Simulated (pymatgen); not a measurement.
# What a change of the lattice constants does to the lines of CsCu₄S₃

CsCu₄S₃, tetragonal, space group P4/mmm (No. 123); a = 3.969 Å and c = 9.689 Å (computed by DFT). Kinematic patterns for Cu Kα₁ radiation (1.5406 Å), computed for this cell and for copies with all axes scaled by −2.0 % and +1.0 %.

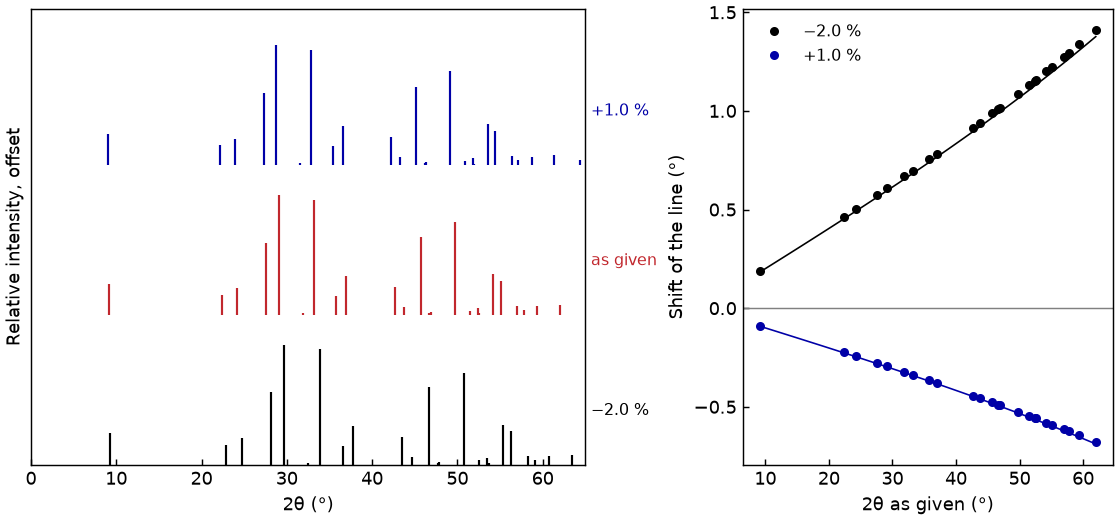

When every axis shrinks by 2.0 %, (001) at 9.12° moves by 0.19° and (106) at 61.99° by 1.41°. Differentiating Bragg's law gives Δ(2θ) = −2 tan θ · Δd/d (the curves on the right), so the same strain shifts lines at high angles most. That's why lattice constants are best taken from them. Whether CsCu₄S₃ takes this structure at room conditions isn't tested here.

Run times and hardware (pymatgen, X-ray powder pattern, CsCu4S3): 3 runs, 1.1 s each, on 1 thread of AMD EPYC 9R45 (Zen 5), shared host.
